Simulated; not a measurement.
# Paramagnetic NMR shifts of Na₂VP₂O₈ against temperature

Na₂VP₂O₈, tetragonal, space group P4bm (No. 100). Each V ion has spin 1/2; the little of its spin density that sits at the other nuclei shifts their NMR lines. That density was computed with r²SCAN, relaxed atoms and all moments parallel, and scaled down to the polarisation that a field gives above the ordering temperature, as S(S + 1)/(T − θ), with θ set to zero, which leaves the size of the shifts rough.

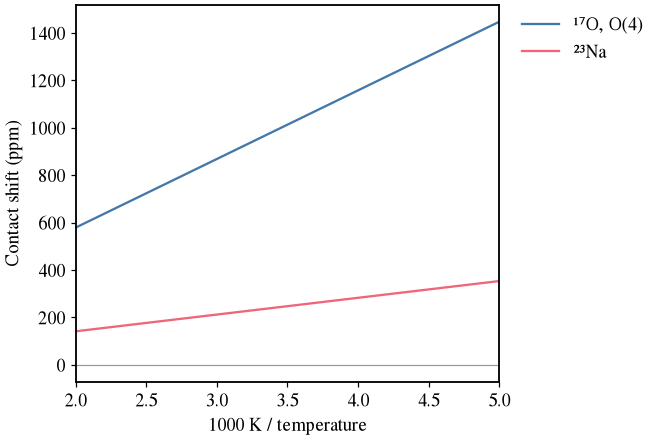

Of the nuclei drawn, O(4) shifts most, from 1320 ppm at 220 K to 603 ppm at 480 K. With θ = 0 the plot gives straight lines through the origin (Curie's law). Where the moments couple, real lines miss it. P is not drawn. A line that moves so with temperature is how one tells a paramagnetic shift from an ordinary chemical shift, which hardly moves. Orbital shifts and those from an anisotropic g aren't included. The moment is taken as spin alone, though V in this state can carry an orbital part. The structure is taken as given: this run doesn't tell whether it is the form that the compound takes at room conditions.

Run time: 42 s on 8 threads of Arm Neoverse V2, shared host (SCF and fields at the nuclei, r2SCAN, spin-polarised, Na2VP2O8, 26 atoms, k-mesh 3×3×4, cutoff 500 eV).
